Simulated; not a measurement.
# C2H6B2O: single points with varied inputs

How do the results and run time of C2H6B2O respond when the settings are drawn wide?

Computed with an electronic-structure code, Gaussian basis. Level: the settings change from run to run.

## 1. The molecule

The geometry comes from an earlier relaxation with PBE0-D4 in a triple-zeta def2 set; it is a stationary point, not always the lowest conformer.

SMILES `CC1BOB1`, 11 atoms, charge 0, spin multiplicity 1.

Atoms are counted from 1 here; the program's logs count them from 0.

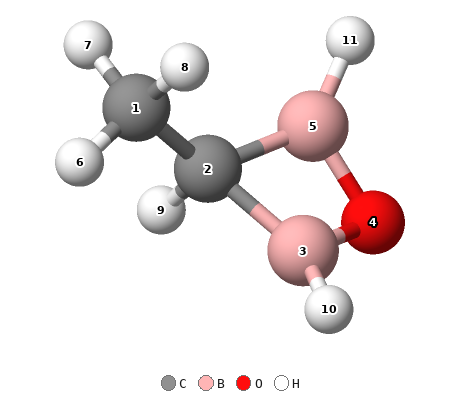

The geometry (carbon grey, boron pink, oxygen red, hydrogen white); atoms are numbered from 1 in the order of the file.

## 2. PBEsol/6-31++G**

Set apart from the defaults: coordinates scaled by 0.96, a point charge of 2.00 e beside it.

in.yaml reads:

```yaml
crystal:
  periodic: [false, false, false]
  atoms:
    - {symbol: C, position_ang: [-1.142137, 0.364393, 0.732887]}
    - {symbol: C, position_ang: [0.139243, -0.180184, 0.327605]}
    - {symbol: B, position_ang: [1.253119, 0.523212, -0.413550]}
    - {symbol: O, position_ang: [1.666622, -0.505738, -1.161708]}
    - {symbol: B, position_ang: [0.450720, -1.000178, -0.903232]}
    - {symbol: H, position_ang: [-1.039475, 1.056572, 1.514724]}
    - {symbol: H, position_ang: [-1.796377, -0.387199, 1.061448]}
    - {symbol: H, position_ang: [-1.615265, 0.861414, -0.060257]}
    - {symbol: H, position_ang: [0.634383, -0.690979, 1.107538]}
    - {symbol: H, position_ang: [1.623233, 1.598038, -0.563360]}
    - {symbol: H, position_ang: [-0.111281, -1.694262, -1.622319]}
basis:
  gaussian: {orbitals: "6-31++G**", point_charges: [{charge: 2.00, position_ang: [4.801, 0.443, 0.716]}]}
hamiltonian: {xc: {name: PBEsol}}
output: {forces: true}
```

The run is started by

```sh
$ dft run in.yaml --threads 2 --pin off --events-out ev --progress --plain --max-ram 4352MiB
```

What it wrote:

```text
Functional definition: PBEsol
  name "PBEsol"
  cite "Perdew et al., Phys. Rev. Lett. 100, 136406 (2008) doi:10.1103/PhysRevLett.100.136406"
  cite "Perdew, Burke & Ernzerhof, Phys. Rev. Lett. 77, 3865 (1996) doi:10.1103/PhysRevLett.77.3865"
  parent pbesol
  exchange = pbesol_x
  correlation = pbesol_c
1260 factors; their error is unknown
mean field evaluation 1: about -5524.5947 eV, gradient 8.6e1 eV
mean field evaluation 2: about -5438.4788 eV, gradient 1.8e2 eV
mean field evaluation 4: about -5532.6285 eV, gradient 4.3e1 eV
mean field evaluation 8: about -5535.8295 eV, gradient 2.9e1 eV
mean field evaluation 16: about -5542.9536 eV, gradient 1.1e-3 eV
mean field evaluation 32: about -5542.8550 eV, gradient 1.6e0 eV
mean field -5542.95944866 eV, -203.7000025855 hartree, gradient 1.4e-5 eV, S^2 0.000000; 4 other end points of the search recorded, 0 dependent functions left out
the calculation of the forces begins
reference -5542.95952467 eV, -203.7000053788 hartree; 18, 18 occupied and 113, 113 virtual orbitals, 1260 factors
Total energy: -5542.95952467 eV, -203.7000053788 hartree
Atom 0 at    -1.142137     0.364393     0.732887 Å, force     0.953654    -0.363761    -1.002226 eV/Å
Atom 1 at     0.139243    -0.180184     0.327605 Å, force    -2.526275     2.153563     2.455233 eV/Å
Atom 2 at     1.253119     0.523212    -0.413550 Å, force     0.198890    -0.683494    -0.253859 eV/Å
Atom 3 at     1.666622    -0.505738    -1.161708 Å, force     4.479241    -0.559816    -2.583936 eV/Å
Atom 4 at     0.450720    -1.000178    -0.903232 Å, force    -0.200678    -1.017021    -1.285937 eV/Å
Atom 5 at    -1.039475     1.056572     1.514724 Å, force     0.224637     1.359101     1.943027 eV/Å
Atom 6 at    -1.796377    -0.387199     1.061448 Å, force    -1.500442    -1.589000     1.092446 eV/Å
Atom 7 at    -1.615265     0.861414    -0.060257 Å, force    -0.993667     0.909046    -1.554959 eV/Å
Atom 8 at     0.634383    -0.690979     1.107538 Å, force     0.884336    -1.002299     1.811126 eV/Å
Atom 9 at     1.623233     1.598038    -0.563360 Å, force     1.085306     1.929885     0.449170 eV/Å
Atom 10 at    -0.111281    -1.694262    -1.622319 Å, force    -1.112305    -1.153925    -0.636266 eV/Å
Dipole moment:    -3.043501    -0.396831    -0.291415 e Å
```

Wall time 5.5 s (2 threads of Intel Xeon at 2.80GHz, shared host).

Largest force 5.201 eV/Å, dipole 14.81 D.

## 3. wB97X/pcseg-2

Set apart from the defaults: charge +1, multiplicity 2, atoms shaken by 0.15 Å.

in.yaml reads:

```yaml
crystal:
  periodic: [false, false, false]
  atoms:
    - {symbol: C, position_ang: [-1.195565, 0.411531, 0.754900]}
    - {symbol: C, position_ang: [-0.020766, -0.210151, 0.034983]}
    - {symbol: B, position_ang: [1.370699, 0.576115, -0.562121]}
    - {symbol: O, position_ang: [1.827243, -0.706855, -1.209646]}
    - {symbol: B, position_ang: [0.505206, -0.821817, -0.898786]}
    - {symbol: H, position_ang: [-1.132237, 1.129064, 1.542725]}
    - {symbol: H, position_ang: [-1.808759, -0.626704, 1.238393]}
    - {symbol: H, position_ang: [-1.649847, 0.737775, 0.000366]}
    - {symbol: H, position_ang: [0.286919, -0.570870, 1.066799]}
    - {symbol: H, position_ang: [1.972878, 1.644791, -0.593005]}
    - {symbol: H, position_ang: [-0.304644, -1.669970, -1.705594]}
basis:
  gaussian: {orbitals: pcseg-2}
total_charge: 1
magnetization: {spin_polarized: true, initial_magnetization: 1}
hamiltonian: {xc: {name: wB97X}}
```

Same command.

What it wrote:

```text
Functional definition: wB97X
  name "wB97X"
  cite "Chai & Head-Gordon, J. Chem. Phys. 128, 084106 (2008) doi:10.1063/1.2834918"
  cite "Becke, J. Chem. Phys. 107, 8554 (1997) doi:10.1063/1.475007"
  parameter omega = 0.3/bohr
  parameter cx = 0.157706
  parameter cx1 = 0.726479
  parameter cx2 = 1.04760
  parameter cx3 = -5.70635
  parameter cx4 = 13.2794
  parameter css1 = -4.33879
  parameter css2 = 18.2308
  parameter css3 = -31.7430
  parameter css4 = 17.2901
  parameter cos1 = 2.37031
  parameter cos2 = -11.3995
  parameter cos3 = 6.58405
  parameter cos4 = -3.78132
  # The coefficients of nought are those of the uniform gas.
  exchange = spin_sum(e_x_unif_sr(omega)*poly(b97_u_x, 1 - cx, cx1, cx2, cx3, cx4)) + cx*exact_x_sr(omega)
      + exact_x_lr(omega)
  correlation = spin_sum(e_c_pw_same_spin*poly(b97_u_same, 1, css1, css2, css3, css4))
      + integral(e_c_pw_opposite_spin*poly(b97_u_opposite, 1, cos1, cos2, cos3, cos4))
1142 factors; their error is unknown
322 factors; integrals over basis functions are off by at most 1.0e-5 eV
mean field evaluation 1: about -5545.5177 eV, gradient 5.6e1 eV
mean field evaluation 2: about -5546.0376 eV, gradient 5.8e1 eV
mean field evaluation 4: about -5558.6351 eV, gradient 3.1e0 eV
mean field evaluation 8: about -5558.6920 eV, gradient 1.3e-1 eV
mean field evaluation 16: about -5558.6439 eV, gradient 1.5e-3 eV
mean field -5558.64393522 eV, -204.2763968350 hartree, gradient 6.4e-5 eV, S^2 0.758791; 0 other end points of the search recorded, 0 dependent functions left out
reference -5558.64389779 eV, -204.2763954596 hartree; 18, 17 occupied and 216, 217 virtual orbitals, 1142 factors
Total energy: -5558.64389779 eV, -204.2763954596 hartree
```

Wall time 18 s (2 threads of Intel Xeon at 2.80GHz, shared host); peak memory 0.84 GiB.

⟨S²⟩ 0.759.

## 4. wPBEh/pcseg-2

Set apart from the defaults: density fitting with def2-universal-jkfit, a point charge of 0.50 e beside it, relativity set to scalar.

in.yaml reads:

```yaml
crystal:
  periodic: [false, false, false]
  atoms:
    - {symbol: C, position_ang: [-1.189726, 0.379576, 0.763424]}
    - {symbol: C, position_ang: [0.145045, -0.187692, 0.341255]}
    - {symbol: B, position_ang: [1.305332, 0.545012, -0.430781]}
    - {symbol: O, position_ang: [1.736064, -0.526811, -1.210113]}
    - {symbol: B, position_ang: [0.469500, -1.041852, -0.940867]}
    - {symbol: H, position_ang: [-1.082786, 1.100596, 1.577837]}
    - {symbol: H, position_ang: [-1.871226, -0.403333, 1.105675]}
    - {symbol: H, position_ang: [-1.682568, 0.897306, -0.062768]}
    - {symbol: H, position_ang: [0.660815, -0.719769, 1.153685]}
    - {symbol: H, position_ang: [1.690868, 1.664622, -0.586833]}
    - {symbol: H, position_ang: [-0.115918, -1.764856, -1.689916]}
basis:
  gaussian: {orbitals: pcseg-2, fitting: {mean_field: def2-universal-jkfit}, point_charges: [{charge: 0.50, position_ang: [5.123, -0.127, 0.340]}]}
hamiltonian: {xc: {name: wPBEh}, pseudopotentials: {relativity: scalar}}
```

Launched as before.

What it wrote:

```text
Functional definition: wPBEh
  name "wPBEh"
  cite "Heyd, Scuseria & Ernzerhof, J. Chem. Phys. 118, 8207 (2003) doi:10.1063/1.1564060"
  cite "Krukau, Vydrov, Izmaylov & Scuseria, J. Chem. Phys. 125, 224106 (2006) doi:10.1063/1.2404663"
  cite "Heyd & Scuseria, J. Chem. Phys. 120, 7274 (2004) doi:10.1063/1.1668634"
  cite "Ernzerhof & Perdew, J. Chem. Phys. 109, 3313 (1998) doi:10.1063/1.476928"
  cite "Perdew, Burke & Ernzerhof, Phys. Rev. Lett. 77, 3865 (1996) doi:10.1103/PhysRevLett.77.3865"
  parent pbe
  parameter a = 0.25
  parameter omega = 0.11/bohr
  exchange = wpbe_x - a*pbe_x_sr(omega) + a*exact_x_sr(omega)
  correlation = pbe_c
485 factors; integrals over basis functions are off by at most 1.1e0 eV
485 factors; integrals over basis functions are off by at most 1.8e-7 eV
mean field evaluation 1: about -5560.4121 eV, gradient 7.0e1 eV
mean field evaluation 2: about -5550.0960 eV, gradient 9.6e1 eV
mean field evaluation 4: about -5571.0436 eV, gradient 8.0e0 eV
mean field evaluation 8: about -5571.1773 eV, gradient 1.4e-1 eV
mean field -5571.17737323 eV, -204.7369921864 hartree, gradient 8.3e-5 eV, S^2 0.000000; 0 other end points of the search recorded, 0 dependent functions left out
reference -5571.17742921 eV, -204.7369942436 hartree; 18, 18 occupied and 216, 216 virtual orbitals, 485 factors
Total energy: -5571.17742921 eV, -204.7369942436 hartree
Relativity: scalar
```

Run time: 3.4 s. Hardware: 2 threads of Intel Xeon at 2.80GHz, shared host.

## 5. PBE/aug-cc-pVTZ

Set apart from the defaults: D3(BJ) dispersion.

in.yaml, as its differences from that of step 4:

```diff
@@ -15,3 +15,3 @@
 basis:
-  gaussian: {orbitals: pcseg-2, fitting: {mean_field: def2-universal-jkfit}, point_charges: [{charge: 0.50, position_ang: [5.123, -0.127, 0.340]}]}
-hamiltonian: {xc: {name: wPBEh}, pseudopotentials: {relativity: scalar}}
+  gaussian: {orbitals: aug-cc-pVTZ}
+hamiltonian: {xc: {name: PBE}, dispersion: d3bj}
```

The command is unchanged.

What it wrote:

```text
Functional definition: PBE
  name "PBE"
  cite "Perdew, Burke & Ernzerhof, Phys. Rev. Lett. 77, 3865 (1996) doi:10.1103/PhysRevLett.77.3865"
  parent pbe
  parameter kappa = 0.804
  parameter beta = 0.06672455060314922
  exchange = pbe_x(kappa = kappa, mu = beta*pi^2/3)
  correlation = pbe_c(beta = beta)
1467 factors; their error is unknown
mean field evaluation 1: about -5550.7633 eV, gradient 8.6e1 eV
mean field evaluation 2: about -5501.0967 eV, gradient 1.6e2 eV
mean field evaluation 4: about -5566.2178 eV, gradient 2.4e1 eV
mean field evaluation 8: about -5567.2385 eV, gradient 2.6e-1 eV
mean field evaluation 16: about -5567.2026 eV, gradient 2.1e-4 eV
mean field -5567.20261696 eV, -204.5909225877 hartree, gradient 5.3e-5 eV, S^2 0.000000; 0 other end points of the search recorded, 0 dependent functions left out
reference -5567.20268343 eV, -204.5909250304 hartree; 18, 18 occupied and 350, 350 virtual orbitals, 1467 factors
Total energy: -5567.39683499 eV, -204.5980599688 hartree
```

Run time: 6 s. Hardware: 2 threads of Intel Xeon at 2.80GHz, shared host; peak memory 0.59 GiB.

## 6. PBE0/def2-mTZVP

Set apart from the defaults: charge -1, multiplicity 2, restricted open-shell orbitals, a point charge of 0.50 e beside it, D3(BJ) with three-body dispersion, high accuracy.

in.yaml, as its differences from that of step 5:

```diff
@@ -15,3 +15,6 @@
 basis:
-  gaussian: {orbitals: aug-cc-pVTZ}
-hamiltonian: {xc: {name: PBE}, dispersion: d3bj}
+  gaussian: {orbitals: def2-mTZVP, point_charges: [{charge: 0.50, position_ang: [6.521, 0.253, 0.514]}]}
+total_charge: -1
+magnetization: {spin_polarized: false, initial_magnetization: 1}
+hamiltonian: {xc: {name: PBE0}, dispersion: d3bjatm}
+accuracy: high
```

The command is unchanged.

What it wrote:

```text
Functional definition: PBE0
  name "PBE0"
  cite "Adamo & Barone, J. Chem. Phys. 110, 6158 (1999) doi:10.1063/1.478522"
  cite "Perdew, Burke & Ernzerhof, Phys. Rev. Lett. 77, 3865 (1996) doi:10.1103/PhysRevLett.77.3865"
  parent pbe
  parameter a = 0.25
  parameter kappa = 0.804
  parameter beta = 0.06672455060314922
  exchange = (1 - a)*pbe_x(kappa = kappa, mu = beta*pi^2/3) + a*exact_x
  correlation = pbe_c(beta = beta)
2547 factors; integrals over basis functions are off by at most 3.9e-9 eV
mean field evaluation 1: about -5563.0156 eV, gradient 4.4e1 eV
mean field evaluation 2: about -5563.0503 eV, gradient 4.4e1 eV
mean field evaluation 4: about -5567.4754 eV, gradient 1.2e1 eV
mean field evaluation 8: about -5567.7776 eV, gradient 7.2e-1 eV
mean field evaluation 16: about -5567.7800 eV, gradient 2.0e-3 eV
mean field evaluation 32: about -5567.7800 eV, gradient 2.1e-8 eV
mean field evaluation 64: about -5567.6979 eV, gradient 2.2e0 eV
mean field -5567.78003371 eV, -204.6121422620 hartree, gradient 2.1e-8 eV, S^2 0.750000; 7 other end points of the search recorded, 0 dependent functions left out
reference -5567.78003704 eV, -204.6121423845 hartree; 19, 18 occupied and 99, 100 virtual orbitals, 2547 factors
Total energy: -5567.94559262 eV, -204.6182264399 hartree
```

Run time: 18 s. Hardware: 2 threads of Intel Xeon at 2.80GHz, shared host; peak memory 0.62 GiB.

(Part 1 of 2 ends here.)
